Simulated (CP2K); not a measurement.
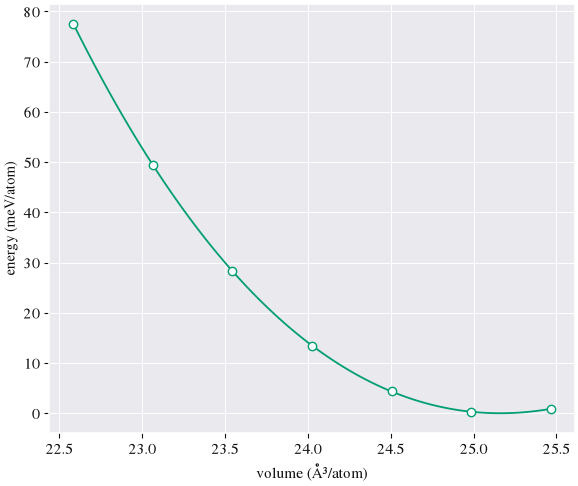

The plot gives the computed energy against volume.

Calculation (CP2K 2026.2): DFT in Gaussian orbitals with a plane-wave density, collinear spins; energies at scaled volumes of the given cell, shape and fractions fixed, counted from the fit's minimum, third-order Birch-Murnaghan fit. Level: PBE, collinear spin.

For which of these solids was it computed?
A. Mn, P6_3/mmc (No. 194)
B. Ba₂Tl₅V₃O₁₂, P-3m1 (No. 164)
C. GdSe, Fm-3m (No. 225)

Answer. C, GdSe: energy from 0.30 meV/atom to 77.56 meV/atom, V0 25.16 Å³/atom, B0 77.6 GPa. The others give: Mn, energy from 0.51 meV/atom to 34.62 meV/atom, V0 10.71 Å³/atom, B0 283 GPa; Ba₂Tl₅V₃O₁₂, energy from 0.07 meV/atom to 33.09 meV/atom, V0 18.4 Å³/atom, B0 87.2 GPa.

For Ba₂Tl₅V₃O₁₂, limits of the calculation: spin-orbit coupling left out, heavy elements; shape and atomic fractions are frozen while scaling, which makes layered, chain and framework solids too stiff.

For Mn, limits of the calculation: shape and atomic fractions are frozen while scaling, which makes layered, chain and framework solids too stiff.

Run times: 3 timed runs behind this (PBE equation of state; inputs of 2 to 22 atoms) needed 18 to 37 min of wall time each, on 1 to 8 threads of various Arm Neoverse and Intel Xeon processors. The hosts were shared, so the times are rough.
